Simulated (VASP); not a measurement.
# C: geometry relaxation (part 1 of 2)

- system: C (Fd-3m, 2 atoms in the cell)
- method: Kohn-Sham DFT of a periodic cell, r2SCAN, VASP PAW PBE potentials, recommended, no spin polarisation (VASP 6.6.1)

The structure derives from an entry of the Crystallography Open Database.

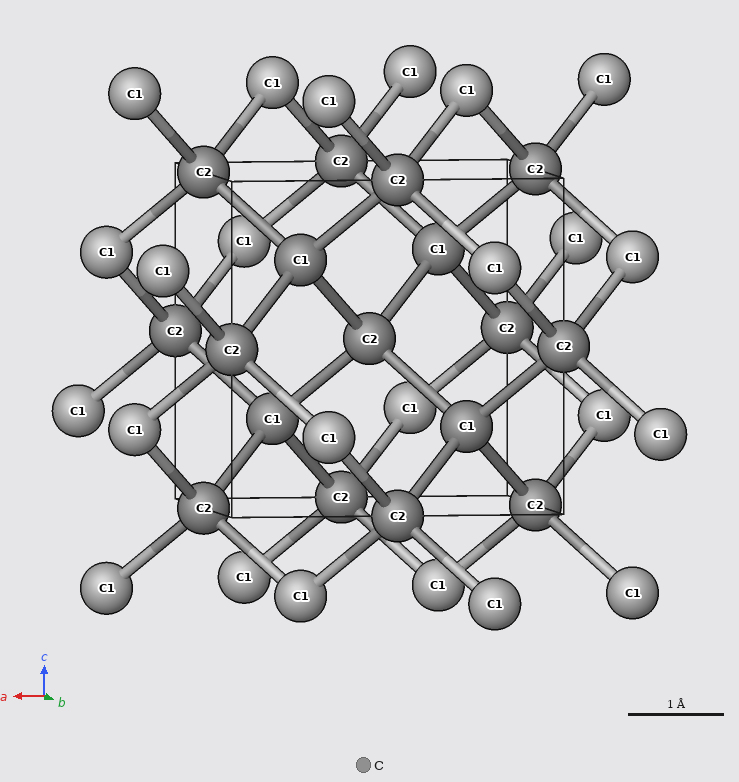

The starting structure (ball-and-stick view of the cell 4 times as large as that of the calculation, set on its symmetry axes, seen at an oblique angle; neighbours outside the cell are drawn fainter; atoms are numbered from 1 in the order of the input). Near neighbours in the crystal (not all of them lie inside the picture): C has 4 C at 1.54 Å.

INCAR
```
PREC = Accurate
ENCUT = 600
EDIFF = 1E-6
ISMEAR = 0
SIGMA = 0.02
LREAL = F
LASPH = T
NELM = 60
ALGO = Normal
ISIF = 3
LWAVE = F
LCHARG = F
METAGGA = R2SCAN
LMIXTAU = T
IBRION = 2
NSW = 60
EDIFFG = -0.01
```

KPOINTS
```
regular mesh
0
Gamma
  12 12 12
```

POSCAR
```
C
1.0
    0.0000000000      1.7833700000      1.7833700000
    1.7833700000      0.0000000000      1.7833700000
    1.7833700000      1.7833700000      0.0000000000
C
2
Direct
    0.7500000000      0.7500000000      0.7500000000
    0.5000000000      0.5000000000      0.5000000000
```

Machine: 1 thread of Intel Xeon @ 2.50GHz (Skylake/Cascade Lake), 96 GiB of memory available, shared host.

Launch command:
```bash
cat potpaw_PBE.64/C/POTCAR > POTCAR
mpirun -np 1 vasp_std > vasp.out
```

OSZICAR
```
N       E                     dE             d eps       ncg     rms          rms(c)
DAV:   1    -0.589745841608E+00   -0.58975E+00   -0.56630E+03  1240   0.111E+03
DAV:   2    -0.218304913357E+02   -0.21241E+02   -0.20034E+02  1872   0.125E+02
DAV:   3    -0.219506888126E+02   -0.12020E+00   -0.12020E+00  1208   0.122E+01
DAV:   4    -0.219508644702E+02   -0.17566E-03   -0.17566E-03  1704   0.476E-01
DAV:   5    -0.219508645064E+02   -0.36219E-07   -0.36220E-07  1224   0.500E-03    0.510E+00
DAV:   6    -0.194589976019E+02    0.24919E+01   -0.33749E-01  1392   0.655E+00    0.418E+00
DAV:   7    -0.223564620118E+02   -0.28975E+01   -0.13670E+00  1352   0.891E+00    0.993E-01
DAV:   8    -0.194921364816E+02    0.28643E+01   -0.41413E-01  1264   0.577E+00    0.108E+00
DAV:   9    -0.196506918956E+02   -0.15856E+00   -0.26438E-02  1312   0.222E+00    0.185E-01
DAV:  10    -0.196619955363E+02   -0.11304E-01   -0.79040E-03  1480   0.103E+00    0.175E-01
DAV:  11    -0.196613396742E+02    0.65586E-03   -0.13270E-04  1160   0.132E-01    0.142E-01
DAV:  12    -0.196639826848E+02   -0.26430E-02   -0.61763E-04  1152   0.336E-01    0.223E-02
DAV:  13    -0.196640215080E+02   -0.38823E-04   -0.13019E-05  1640   0.520E-02    0.164E-02
DAV:  14    -0.196640234963E+02   -0.19883E-05   -0.12709E-06  1104   0.146E-02    0.239E-02
DAV:  15    -0.196640227051E+02    0.79113E-06   -0.13390E-06  1224   0.139E-02
   1 F= -.19664023E+02 E0= -.19664023E+02  d E =-.196640E+02
       N       E                     dE             d eps       ncg     rms          rms(c)
DAV:   1    -0.196636159362E+02    0.40756E-03   -0.33012E-02  1384   0.190E+00    0.147E-01
DAV:   2    -0.196637112847E+02   -0.95349E-04   -0.73148E-04  1168   0.287E-01    0.918E-02
DAV:   3    -0.196633692179E+02    0.34207E-03   -0.27873E-04  1288   0.228E-01    0.125E-02
DAV:   4    -0.196637780480E+02   -0.40883E-03   -0.20255E-04  1152   0.159E-01    0.389E-03
DAV:   5    -0.196637844354E+02   -0.63875E-05   -0.62903E-06  1216   0.258E-02    0.110E-03
DAV:   6    -0.196637868604E+02   -0.24250E-05   -0.16342E-06  1152   0.180E-02    0.133E-03
DAV:   7    -0.196637876156E+02   -0.75515E-06   -0.49239E-07   576   0.939E-03
   2 F= -.19663788E+02 E0= -.19663788E+02  d E =0.235090E-03
       N       E                     dE             d eps       ncg     rms          rms(c)
DAV:   1    -0.196643203189E+02   -0.53346E-03   -0.10427E-02  1376   0.106E+00    0.826E-02
DAV:   2    -0.196643543582E+02   -0.34039E-04   -0.23865E-04  1168   0.163E-01    0.515E-02
DAV:   3    -0.196642473726E+02    0.10699E-03   -0.88958E-05  1288   0.128E-01    0.707E-03
DAV:   4    -0.196643722471E+02   -0.12487E-03   -0.65269E-05  1152   0.893E-02    0.221E-03
DAV:   5    -0.196643756078E+02   -0.33606E-05   -0.21402E-06  1160   0.151E-02    0.623E-04
DAV:   6    -0.196643750247E+02    0.58306E-06   -0.52727E-07   600   0.103E-02
   3 F= -.19664375E+02 E0= -.19664375E+02  d E =-.352320E-03
```

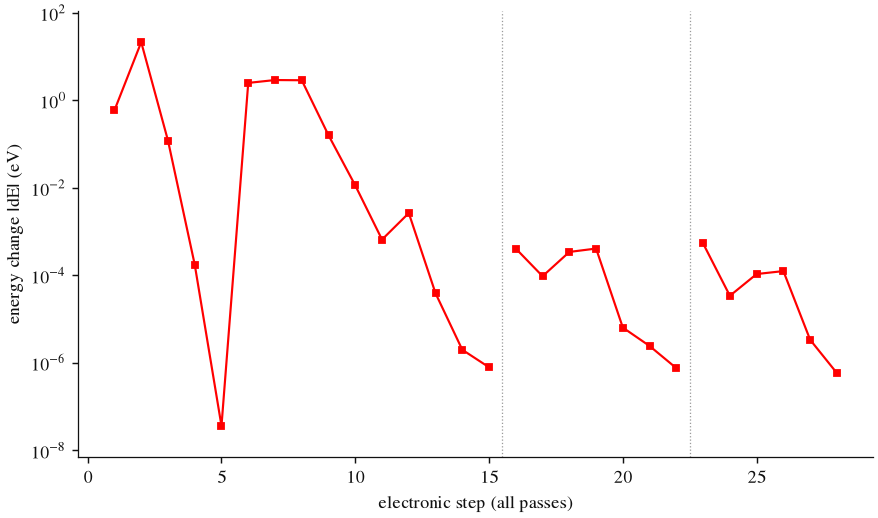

Convergence of the self-consistent field: energy change |dE| against the electronic step. Each stretch between dotted lines is the SCF of one geometry step of a relaxation. The 3 ionic steps take 6 to 15 electronic steps each. The density is held fixed in the first few steps, and dE rises again when its update begins.

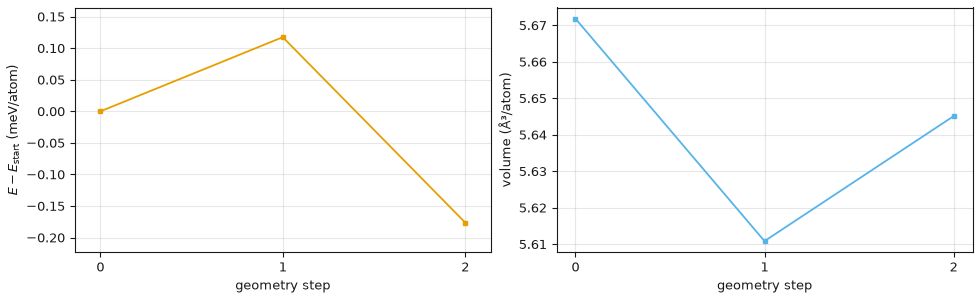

Progress of the relaxation, step by step (steps are counted from 0). The energy falls by 0.2 meV per atom in 2 geometry steps. All forces vanish by symmetry, so only the cell relaxes. No atom moves by more than 0.005 Å relative to the cell. 

Parts of OUTCAR
```
PREC = Accurate
   ENCUT = 600
   EDIFF = 1E-6
   ISMEAR = 0
   LREAL = F
   LASPH = T
   NELM = 60
   ISIF = 3
   METAGGA = R2SCAN
   IBRION = 2
   NSW = 60
   EDIFFG = -0.01

 ion  position               nearest neighbor table
   1  0.750  0.750  0.750-   2 1.54   2 1.54   2 1.54   2 1.54
   2  0.500  0.500  0.500-   1 1.54   1 1.54   1 1.54   1 1.54

  LATTYP: Found a face centered cubic cell.
 ALAT       =     3.5667400000

  Lattice vectors:

 A1 = (   0.0000000000,   1.7833700000,   1.7833700000)
 A2 = (   1.7833700000,   0.0000000000,   1.7833700000)
 A3 = (   1.7833700000,   1.7833700000,   0.0000000000)

Analysis of symmetry for initial positions (statically):
=====================================================================
 Subroutine PRICEL returns:
 Original cell was already a primitive cell.

 Routine SETGRP: Setting up the symmetry group for a
 face centered cubic supercell.

 Subroutine GETGRP returns: Found 48 space group operations
 (whereof 24 operations were pure point group operations)
 out of a pool of 48 trial point group operations.

The static configuration has the point symmetry T_d .
 The point group associated with its full space group is O_h .

Analysis of symmetry for dynamics (positions and initial velocities):
=====================================================================
 Subroutine PRICEL returns:
 Original cell was already a primitive cell.

 Routine SETGRP: Setting up the symmetry group for a
 face centered cubic supercell.

 Subroutine GETGRP returns: Found 48 space group operations
 (whereof 24 operations were pure point group operations)
 out of a pool of 48 trial point group operations.

The dynamic configuration has the point symmetry T_d .
 The point group associated with its full space group is O_h .

 Subroutine INISYM returns: Found 48 space group operations
 (whereof 24 operations are pure point group operations),
 and found     1 'primitive' translations

----------------------------------------------------------------------------------------

                                     Primitive cell

  volume of cell :      11.3437

  direct lattice vectors                    reciprocal lattice vectors
     0.000000000  1.783370000  1.783370000    -0.280368067  0.280368067  0.280368067
     1.783370000  0.000000000  1.783370000     0.280368067 -0.280368067  0.280368067
     1.783370000  1.783370000  0.000000000     0.280368067  0.280368067 -0.280368067

  length of vectors
     2.522066041  2.522066041  2.522066041     0.485611737  0.485611737  0.485611737

  position of ions in fractional coordinates (direct lattice)
     0.750000000  0.750000000  0.750000000
     0.500000000  0.500000000  0.500000000

  ion indices of the primitive-cell ions
   primitive index   ion index
                 1           1
                 2           2

----------------------------------------------------------------------------------------

 KPOINTS: regular mesh

Automatic generation of k-mesh.
 Grid dimensions read from file:
 generate k-points for:   12   12   12

 Generating k-lattice:

  Cartesian coordinates                     Fractional coordinates (reciprocal lattice)
    -0.023364006  0.023364006  0.023364006     0.083333333  0.000000000  0.000000000
     0.023364006 -0.023364006  0.023364006     0.000000000  0.083333333  0.000000000
     0.023364006  0.023364006 -0.023364006     0.000000000  0.000000000  0.083333333

  Length of vectors
     0.040467645  0.040467645  0.040467645

  Shift w.r.t. Gamma in fractional coordinates (k-lattice)
     0.000000000  0.000000000  0.000000000

 Subroutine IBZKPT returns following result:
 ===========================================

 Found     72 irreducible k-points:

 Following reciprocal coordinates:
            Coordinates               Weight
  0.000000  0.000000  0.000000      1.000000
  0.083333  0.000000  0.000000      8.000000
  0.166667  0.000000  0.000000      8.000000
  0.250000  0.000000  0.000000      8.000000
  0.333333  0.000000  0.000000      8.000000
  0.416667  0.000000  0.000000      8.000000
  0.500000  0.000000  0.000000      4.000000
  0.083333  0.083333  0.000000      6.000000
  0.166667  0.083333  0.000000     24.000000
  0.250000  0.083333  0.000000     24.000000
  0.333333  0.083333  0.000000     24.000000
  0.416667  0.083333  0.000000     24.000000
  0.500000  0.083333  0.000000     24.000000
 -0.416667  0.083333  0.000000     24.000000
 -0.333333  0.083333  0.000000     24.000000
 -0.250000  0.083333  0.000000     24.000000
 -0.166667  0.083333  0.000000     24.000000
 -0.083333  0.083333  0.000000     12.000000
  0.166667  0.166667  0.000000      6.000000
  0.250000  0.166667  0.000000     24.000000
  0.333333  0.166667  0.000000     24.000000
  0.416667  0.166667  0.000000     24.000000
  0.500000  0.166667  0.000000     24.000000
 -0.416667  0.166667  0.000000     24.000000
 [... further k-points ...]
   k-points           NKPTS =     72   k-points in BZ     NKDIM =     72   number of bands    NBANDS=      8
   number of dos      NEDOS =    301   number of ions     NIONS =      2
   total plane-waves  NPLWV =   8000
   dimension x,y,z NGX =    20 NGY =   20 NGZ =   20
   dimension x,y,z NGXF=    40 NGYF=   40 NGZF=   40
   ions per type =               2
   NGX,Y,Z   is equivalent  to a cutoff of  13.18, 13.18, 13.18 a.u.
   NGXF,Y,Z  is equivalent  to a cutoff of  26.37, 26.37, 26.37 a.u.
 SYSTEM =  unknown system
   PREC   = accura    normal or accurate (medium, high low for compatibility)
   ISTART =      0    job   : 0-new  1-cont  2-samecut
   ICHARG =      2    charge: 1-file 2-atom 10-const
   ISPIN  =      1    spin polarized calculation?
   LNONCOLLINEAR =      F non collinear calculations
   LSORBIT =      F    spin-orbit coupling
   LASPH  =      T    aspherical Exc in radial PAW
   ENCUT  =  600.0 eV  44.10 Ry    6.64 a.u.   5.04  5.04  5.04*2*pi/ulx,y,z
   NELM   =     60;   NELMIN=  2; NELMDL= -5     # of ELM steps
   EDIFF  = 0.1E-05   stopping-criterion for ELM
   LREAL  =      F    real-space projection
   EDIFFG = -.1E-01   stopping-criterion for IOM
   NSW    =     60    number of steps for IOM
   IBRION =      2    ionic relax: 0-MD 1-quasi-New 2-CG
   NFREE  =      1    steps in history (QN), initial steepest desc. (CG)
   ISIF   =      3    stress and relaxation
   ISYM   =      2    0-nonsym 1-usesym 2-fastsym
   POTIM  = 0.5000    time-step for ionic-motion
   TEBEG  =    0.0;   TEEND  =   0.0 temperature during run
   PSTRESS=    0.0 pullay stress
   NELECT =       8.0000    total number of electrons
   NUPDOWN=      -1.0000    fix difference up-down
   EMIN   =  10.00;   EMAX   =-10.00  energy-range for DOS
   EFERMI =   0.00;   METHOD = LEGACY
   ISMEAR =     0;   SIGMA  =   0.02  broadening in eV -4-tet -1-fermi 0-gaus
   EFERMI_NEDOS =   21; number of points for ismear=-14 and -15
   IALGO  =     38    algorithm
   IMIX   =      4    mixing-type and parameters
     AMIX     =   0.40;   BMIX     =  1.00
     AMIX_MAG =   1.60;   BMIX_MAG =  1.00
  volume/ion in A,a.u.               =       5.67        38.28
  Fermi-wavevector in a.u.,A,eV,Ry     =   1.457203  2.753714 28.891161  2.123440
  Thomas-Fermi vector in A             =   2.574032
   LORBIT       =      0    0 simple, 1 ext, 2 COOP (PROOUT), +10 PAW based schemes
   METAGGA = R2SCAN    functional components
   LHFCALC =     F    Hartree Fock is set to
   AEXX    =    0.0000 exact exchange contribution
   IVDW    =     0    specifies the selected vdW correction
   LEPSILON=     F    determine dielectric tensor
   LRPA    =     F    only Hartree local field effects (RPA)
 conjugate gradient relaxation of ions
 non-spin polarized calculation
 Gauss-broadening in eV      SIGMA  =   0.02
  energy-cutoff  :      600.00
  volume of cell :       11.34
 maximum number of plane-waves:       388
   NGX =  9   NGY =  9   NGZ =  9

--------------------------------------- Ionic step        1  -------------------------------------------

 number of electron       7.9999999 magnetization
```

The r2SCAN cell relaxation behind this (2 atoms in its input) took 61 s of wall time on one MPI rank of Intel Xeon Platinum 8259CL (Skylake/Cascade Lake). The machine was shared, so the time is rough.
